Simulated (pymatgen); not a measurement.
# X-ray powder lines of CdMoO₄

CdMoO₄ is tetragonal, space group I4₁/a (No. 88). The X-ray powder pattern was calculated from the crystal structure from 5° to 60° for Co Kα radiation (1.7903 Å) (kinematic theory, neutral, spherical atoms, the atoms at rest). Lines under 1 % of the strongest are left out.

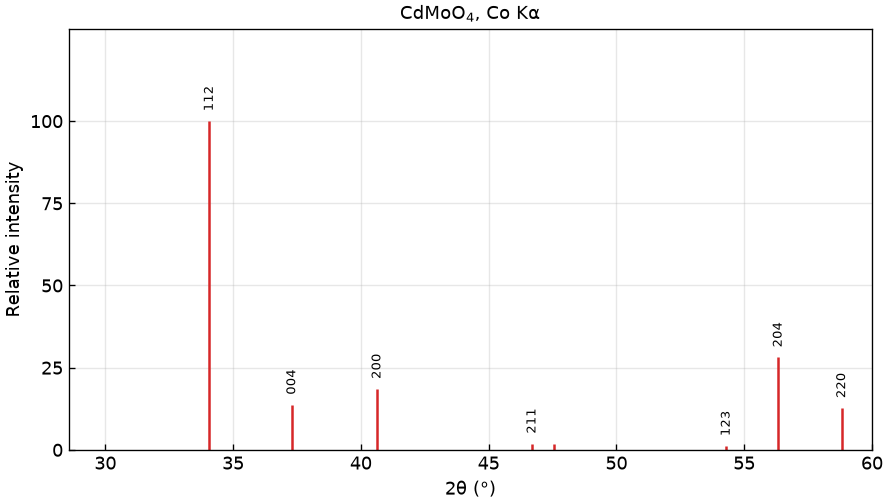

**What d belongs to the highest line, at 2θ = 34.08°?** d = λ / (2 sin θ) = 1.7903 / (2 × sin 17.040°) = 3.055 Å; the planes are (112).

**Where would the line at 56.34° stand with Mo Kα radiation (0.71073 Å)?** The spacing stays at 1.896 Å, so sin θ = 0.71073 / (2 × 1.896) = 0.1874 and 2θ = 21.6°.

**(200) stands at 40.63° and (004) at 37.30°. What are a and c of this tetragonal cell?** (200) gives a = d√(h² + k²) = 2.578 × 2.000 = 5.16 Å; (004) gives c = 4d = 4 × 2.799 = 11.20 Å.

Measured cost: 1.8 s on 1 thread of Arm Neoverse V1, shared host (pymatgen, X-ray powder pattern, CdMoO4).
